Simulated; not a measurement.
# Li₂FeSiO₄: density of states by spin

Li₂FeSiO₄ in the orthorhombic space group Pmn2₁, a = 6.266 Å, b = 5.276 Å and c = 4.907 Å. Calculated with the LDA+U functional (a plane-wave cutoff of 420 eV and 6 × 4 × 6 k-points); the density of states was taken on 8 × 6 × 8 k-points. An effective U acts on Fe d (5.3 eV). Moments: Fe 3.3 μB, all in one direction. Other orders can lie lower. The curves are smoothed (Gaussian, σ = 0.1 eV).

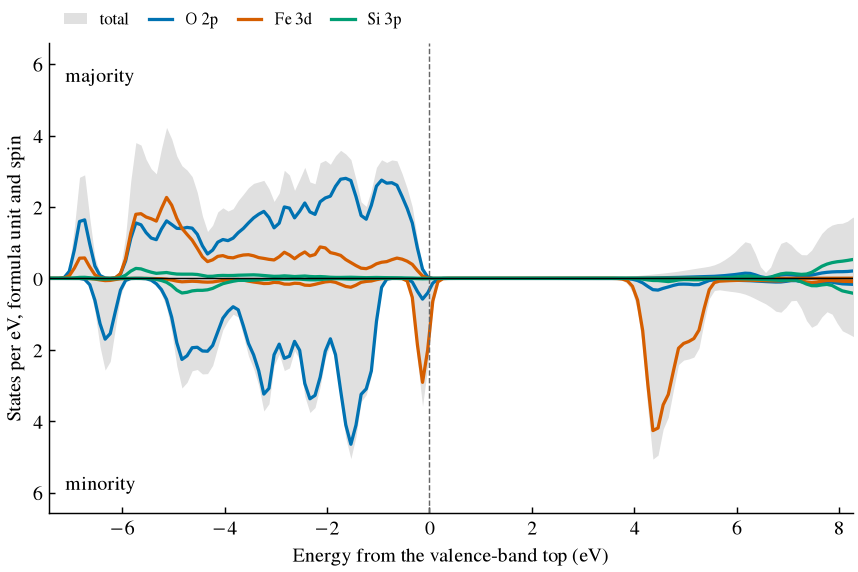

The net spin moment, the surplus of filled majority states, is 4.00 μB per formula unit. The gap is 3.5 eV wide, both spins counted. Averaged over filled and empty states, the Fe 3d states of the two spins are centred at −4.1 and 3.1 eV, an exchange splitting of 7.2 eV, to which U adds.

Cost of the run (SCF, states at listed k-points, bands and DOS, LDA+U, spin-polarised, Li2FeSiO4, 16 atoms, k-mesh 6×4×6, cutoff 420 eV, dense mesh 8×6×8): 3 min of wall time on 4 threads of Intel Xeon Platinum 8488C (Sapphire Rapids), shared host.
